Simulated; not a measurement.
**BH₆NSi: one molecule under many settings**

Aim: run BH₆NSi under a spread of inputs, and see what each costs and gives.

Method: the settings change from run to run; program: unnamed code, Gaussian basis.

1 further run of the same task is left out (it didn't finish).

## 1. The molecule

An earlier PBE0-D4 in a triple-zeta def2 set relaxation fixed the geometry.

9 atoms, charge 0, spin multiplicity 1.

Atoms are counted from 1 here; the program's logs count them from 0.

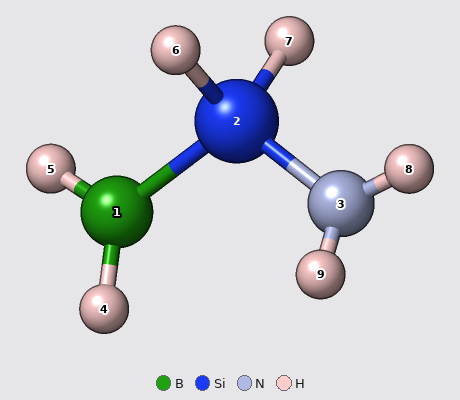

The geometry (boron green, silicon blue, nitrogen light blue, hydrogen pink); atoms are numbered from 1 in the order of the file.

## 2. rPW86-PBE/cc-pVTZ

Options: finite nuclei, D3(BJ) dispersion.

File in.yaml:

```yaml
crystal:
  periodic: [false, false, false]
  atoms:
    - {symbol: B, position_ang: [-1.027291, 0.735327, -1.034808]}
    - {symbol: Si, position_ang: [0.596442, 0.206103, 0.010026]}
    - {symbol: N, position_ang: [0.333141, -1.238843, 0.913609]}
    - {symbol: H, position_ang: [-2.123299, 0.323577, -0.783871]}
    - {symbol: H, position_ang: [-0.938577, 1.540222, -1.916108]}
    - {symbol: H, position_ang: [0.923284, 1.429465, 0.825298]}
    - {symbol: H, position_ang: [1.788681, -0.017606, -0.855492]}
    - {symbol: H, position_ang: [1.084251, -1.654114, 1.441044]}
    - {symbol: H, position_ang: [-0.548231, -1.370432, 1.383201]}
basis:
  gaussian: {orbitals: cc-pVTZ, nuclear_model: gaussian}
hamiltonian: {xc: {name: rPW86-PBE}, dispersion: d3bj}
```

Started as:

```console
> dft run in.yaml --threads 2 --pin off --events-out ev --progress --plain --max-ram 4352MiB
```

The program printed:

```text
Functional definition: rPW86-PBE
  name "rPW86-PBE"
  cite "Murray, Lee & Langreth, J. Chem. Theory Comput. 5, 2754 (2009) doi:10.1021/ct900365q"
  cite "Perdew, Burke & Ernzerhof, Phys. Rev. Lett. 77, 3865 (1996) doi:10.1103/PhysRevLett.77.3865"
  parent pbe
  exchange = rpw86_x
  correlation = pbe_c
1022 factors; their error is unknown
mean field evaluation 1: about -10145.1168 eV, gradient 7.4e1 eV
mean field evaluation 2: about -10086.5586 eV, gradient 1.3e2 eV
mean field evaluation 4: about -10155.0580 eV, gradient 1.6e1 eV
mean field evaluation 8: about -10155.6684 eV, gradient 7.9e-2 eV
mean field evaluation 16: about -10155.6320 eV, gradient 4.6e-5 eV
mean field -10155.63198140 eV, -373.2125915819 hartree, gradient 4.6e-5 eV, S^2 0.000000; 0 other end points of the search recorded, 0 dependent functions left out
reference -10155.63209566 eV, -373.2125957807 hartree; 16, 16 occupied and 162, 162 virtual orbitals, 1022 factors
Total energy: -10155.78124423 eV, -373.2180768896 hartree
```

Run time: 4 s. Hardware: 2 threads of Arm Neoverse V1, shared host.

## 3. wB97M-V/def2-mTZVPP

Options: finite nuclei.

in.yaml: that of step 2 with these lines changed.

```diff
@@ -13,3 +13,4 @@
 basis:
-  gaussian: {orbitals: cc-pVTZ, nuclear_model: gaussian}
-hamiltonian: {xc: {name: rPW86-PBE}, dispersion: d3bj}
+  gaussian: {orbitals: def2-mTZVPP, nuclear_model: gaussian}
+hamiltonian: {xc: {name: wB97M-V}}
+output: {forces: true}
```

Same command.

The program printed, shortened:

```text
Functional definition: wB97M-V
  name "wB97M-V"
  cite "Mardirossian & Head-Gordon, J. Chem. Phys. 144, 214110 (2016) doi:10.1063/1.4952647"
  cite "Becke, J. Chem. Phys. 107, 8554 (1997) doi:10.1063/1.475007"
  cite "Vydrov & Van Voorhis, J. Chem. Phys. 133, 244103 (2010) doi:10.1063/1.3521275"
  # Of w^i u^j: cxij and so on, Table III.
[...]
  gx(w, u) = 1 - cx + cx01*u + cx10*w
  gss(w, u) = css00 + css04*u^4 + css10*w + css20*w^2 + css43*w^4*u^3
  gos(w, u) = cos00 + cos10*w + (cos20 + cos21*u)*w^2 + (cos60 + cos61*u)*w^6
[...]
      + integral(e_c_pw_mod_opposite_spin*gos(b97_w_opposite, b97_u_opposite)) + vv10(b, c)
934 factors; integrals over basis functions are off by at most 1.1e-3 eV
267 factors; integrals over basis functions are off by at most 7.3e-6 eV
[...]
Total energy: -10140.01633090 eV, -372.6387270106 hartree
Atom 0 at    -1.027291     0.735327    -1.034808 Å, force    -0.089786     0.021895    -0.054045 eV/Å
Atom 1 at     0.596442     0.206103     0.010026 Å, force     0.203106     0.380231    -0.159325 eV/Å
Atom 2 at     0.333141    -1.238843     0.913609 Å, force    -0.040868    -0.172713     0.031109 eV/Å
Atom 3 at    -2.123299     0.323577    -0.783871 Å, force     0.120328     0.039248    -0.021768 eV/Å
Atom 4 at    -0.938577     1.540222    -1.916108 Å, force    -0.004346    -0.091980     0.099581 eV/Å
Atom 5 at     0.923284     1.429465     0.825298 Å, force    -0.041209    -0.151671    -0.076556 eV/Å
Atom 6 at     1.788681    -0.017606    -0.855492 Å, force    -0.134152     0.010728     0.088168 eV/Å
Atom 7 at     1.084251    -1.654114     1.441044 Å, force     0.012394    -0.019566     0.046104 eV/Å
Atom 8 at    -0.548231    -1.370432     1.383201 Å, force    -0.025467    -0.016172     0.046730 eV/Å
Dipole moment:    -0.056561    -0.099448     0.202988 e Å
```

It took 6.5 s on 2 threads of Arm Neoverse V1, shared host.

Largest force 0.460 eV/Å, dipole 1.12 D.

## 4. SVWN5/x2c-TZVPPall

This run has a grid of angular degree 23.

in.yaml: that of step 3 with these lines changed.

```diff
@@ -13,4 +13,4 @@
 basis:
-  gaussian: {orbitals: def2-mTZVPP, nuclear_model: gaussian}
-hamiltonian: {xc: {name: wB97M-V}}
+  gaussian: {orbitals: x2c-TZVPPall, final_grid: {core_spheres: 8, valence_spheres: 7, degree: 23}}
+hamiltonian: {xc: {name: SVWN5}}
 output: {forces: true}
```

The command is unchanged.

The program printed, shortened:

```text
Functional definition: SVWN5
  name "SVWN5"
  cite "Dirac, Proc. Camb. Phil. Soc. 26, 376 (1930) doi:10.1017/S0305004100016108"
  cite "Slater, Phys. Rev. 81, 385 (1951) doi:10.1103/PhysRev.81.385"
  cite "Vosko, Wilk & Nusair, Can. J. Phys. 58, 1200 (1980) doi:10.1139/p80-159"
[...]
981 factors; their error is unknown
[...]
mean field -10106.60990190 eV, -371.4110633884 hartree, gradient 4.7e-5 eV, S^2 0.000000; 0 other end points of the search recorded, 0 dependent functions left out
[...]
reference -10106.60994626 eV, -371.4110650189 hartree; 16, 16 occupied and 172, 172 virtual orbitals, 981 factors
Total energy: -10106.60994626 eV, -371.4110650189 hartree
Relativity: scalar
Atom 0 at    -1.027291     0.735327    -1.034808 Å, force     0.419503    -0.111460     0.260471 eV/Å
Atom 1 at     0.596442     0.206103     0.010026 Å, force    -0.477264    -0.217678    -0.090368 eV/Å
Atom 2 at     0.333141    -1.238843     0.913609 Å, force     0.107103     0.365569    -0.469598 eV/Å
Atom 3 at    -2.123299     0.323577    -0.783871 Å, force    -0.160716    -0.078315     0.051289 eV/Å
Atom 4 at    -0.938577     1.540222    -1.916108 Å, force     0.029352     0.129465    -0.119713 eV/Å
Atom 5 at     0.923284     1.429465     0.825298 Å, force     0.028567     0.160683     0.048100 eV/Å
Atom 6 at     1.788681    -0.017606    -0.855492 Å, force     0.120446    -0.006462    -0.075517 eV/Å
Atom 7 at     1.084251    -1.654114     1.441044 Å, force     0.344706    -0.194322     0.219527 eV/Å
Atom 8 at    -0.548231    -1.370432     1.383201 Å, force    -0.411698    -0.047478     0.175809 eV/Å
Dipole moment:    -0.045943    -0.120044     0.223067 e Å
```

Wall time 1.4 s (2 threads of Arm Neoverse V1, shared host).

Largest force 0.605 eV/Å, dipole 1.24 D.

## 5. wB97X-V/cc-pVDZ

This run has coordinates scaled by 1.12, high accuracy.

File in.yaml:

```yaml
crystal:
  periodic: [false, false, false]
  atoms:
    - {symbol: B, position_ang: [-1.150566, 0.823567, -1.158985]}
    - {symbol: Si, position_ang: [0.668015, 0.230835, 0.011229]}
    - {symbol: N, position_ang: [0.373118, -1.387504, 1.023243]}
    - {symbol: H, position_ang: [-2.378095, 0.362406, -0.877935]}
    - {symbol: H, position_ang: [-1.051206, 1.725048, -2.146041]}
    - {symbol: H, position_ang: [1.034078, 1.601000, 0.924333]}
    - {symbol: H, position_ang: [2.003323, -0.019719, -0.958151]}
    - {symbol: H, position_ang: [1.214361, -1.852607, 1.613970]}
    - {symbol: H, position_ang: [-0.614019, -1.534884, 1.549185]}
basis:
  gaussian: {orbitals: cc-pVDZ}
hamiltonian: {xc: {name: wB97X-V}}
accuracy: high
output: {forces: true}
```

The command is unchanged.

The program printed, shortened:

```text
Functional definition: wB97X-V
  name "wB97X-V"
  cite "Mardirossian & Head-Gordon, Phys. Chem. Chem. Phys. 16, 9904 (2014) doi:10.1039/C3CP54374A"
  cite "Becke, J. Chem. Phys. 107, 8554 (1997) doi:10.1063/1.475007"
  cite "Vydrov & Van Voorhis, J. Chem. Phys. 133, 244103 (2010) doi:10.1063/1.3521275"
[...]
      + integral(e_c_pw_opposite_spin*poly(b97_u_opposite, cos0, cos1)) + vv10(b, c)
1787 factors; integrals over basis functions are off by at most 3.7e-9 eV
397 factors; integrals over basis functions are off by at most 2.2e-9 eV
[...]
mean field -10137.15591473 eV, -372.5336086554 hartree, gradient 6.2e-8 eV, S^2 0.000000; 0 other end points of the search recorded, 0 dependent functions left out
[...]
reference -10137.15591455 eV, -372.5336086485 hartree; 16, 16 occupied and 60, 60 virtual orbitals, 1787 factors
Total energy: -10137.15591455 eV, -372.5336086485 hartree
Atom 0 at    -1.150566     0.823567    -1.158985 Å, force    -0.341123     0.112420    -0.136468 eV/Å
Atom 1 at     0.668015     0.230835     0.011229 Å, force     0.071605    -0.473802     0.688769 eV/Å
Atom 2 at     0.373118    -1.387504     1.023243 Å, force    -0.077733     0.288785     1.237557 eV/Å
Atom 3 at    -2.378095     0.362406    -0.877935 Å, force     2.170900     0.769000    -0.445101 eV/Å
Atom 4 at    -1.051206     1.725048    -2.146041 Å, force    -0.091105    -1.578685     1.730486 eV/Å
Atom 5 at     1.034078     1.601000     0.924333 Å, force    -0.461557    -1.783563    -1.118981 eV/Å
Atom 6 at     2.003323    -0.019719    -0.958151 Å, force    -1.812387     0.233958     1.295993 eV/Å
Atom 7 at     1.214361    -1.852607     1.613970 Å, force    -2.705181     1.736258    -1.736395 eV/Å
Atom 8 at    -0.614019    -1.534884     1.549185 Å, force     3.246581     0.695630    -1.515859 eV/Å
Dipole moment:    -0.093916    -0.066782     0.151008 e Å
```

Wall time 26 s (2 threads of Arm Neoverse V1, shared host); peak memory 0.37 GiB.

Largest force 3.653 eV/Å, dipole 0.91 D.

## 6. r2SCAN/def2-mTZVP

Set apart from the defaults: a grid of angular degree 47, finite nuclei, D3(BJ) dispersion.

File in.yaml:

```yaml
crystal:
  periodic: [false, false, false]
  atoms:
    - {symbol: B, position_ang: [-1.027291, 0.735327, -1.034808]}
    - {symbol: Si, position_ang: [0.596442, 0.206103, 0.010026]}
    - {symbol: N, position_ang: [0.333141, -1.238843, 0.913609]}
    - {symbol: H, position_ang: [-2.123299, 0.323577, -0.783871]}
    - {symbol: H, position_ang: [-0.938577, 1.540222, -1.916108]}
    - {symbol: H, position_ang: [0.923284, 1.429465, 0.825298]}
    - {symbol: H, position_ang: [1.788681, -0.017606, -0.855492]}
    - {symbol: H, position_ang: [1.084251, -1.654114, 1.441044]}
    - {symbol: H, position_ang: [-0.548231, -1.370432, 1.383201]}
basis:
  gaussian: {orbitals: def2-mTZVP, final_grid: {core_spheres: 20, valence_spheres: 16, degree: 47}, nuclear_model: gaussian}
hamiltonian: {xc: {name: r2SCAN}, dispersion: d3bj}
```

Same command.

The program printed, shortened:

```text
Warning: the engine holds no damping parameters fitted to this dispersion correction and functional, so the run takes those fitted to r2scan beside the three-body term, which d3bj leaves out (hamiltonian.dispersion, under Limitations)
Functional definition: r2SCAN
  name "r2SCAN"
  cite "Furness, Kaplan, Ning, Perdew & Sun, J. Phys. Chem. Lett. 11, 8208 (2020) doi:10.1021/acs.jpclett.0c02405"
  cite "Furness, Kaplan, Ning, Perdew & Sun, J. Phys. Chem. Lett. 11, 9248 (2020) doi:10.1021/acs.jpclett.0c03077"
  parent r2scan
[...]
790 factors; their error is unknown
[...]
mean field -10139.42622031 eV, -372.6170408464 hartree, gradient 2.1e-5 eV, S^2 0.000000; 0 other end points of the search recorded, 0 dependent functions left out
reference -10139.42623381 eV, -372.6170413424 hartree; 16, 16 occupied and 62, 62 virtual orbitals, 790 factors
Total energy: -10139.46689288 eV, -372.6185355358 hartree
```

It took 2.3 s on 2 threads of Arm Neoverse V1, shared host.

(Part 1 of 2 ends here.)
